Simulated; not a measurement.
# The crystal structure of K₂Sn₂O₃

K₂Sn₂O₃ (space group I2₁3, No. 199), a = 8.358 Å. This is the relaxed structure, by r²SCAN.

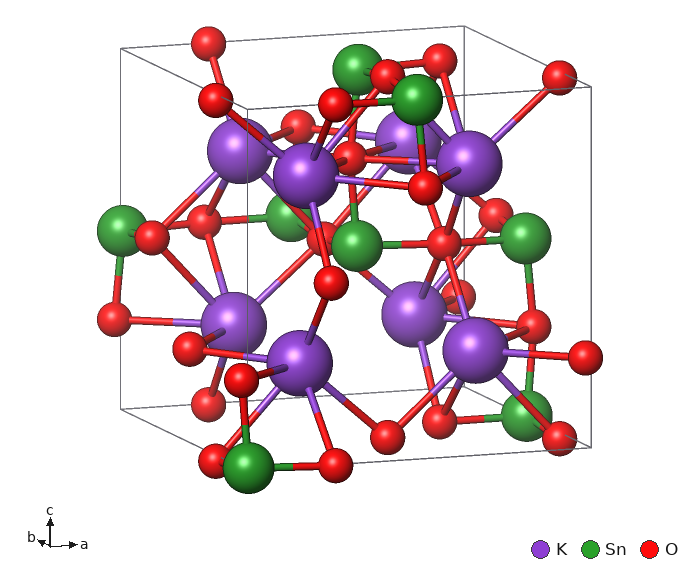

The frame is the conventional cell. Atoms beyond the cell are drawn where they complete the neighbours of those inside.

Each K has six O neighbours, 2.86–2.95 Å away. Each Sn has three O neighbours, 2.06 Å away. Each O is bound to four K and two Sn. The bonds link all atoms into one three-dimensional net.

With 4 formula units in a cell of 583.8 Å³ the density is 4.14 g/cm³. The structure is taken as given: this run doesn't tell whether it is the form that the compound takes at room conditions.

Run time: 26 s on 4 threads of Intel Xeon Platinum 8375C at 2.90GHz (Ice Lake), shared host (cell relaxation, r2SCAN, K2Sn2O3, 14 atoms, k-mesh 5×5×5, cutoff 500 eV).
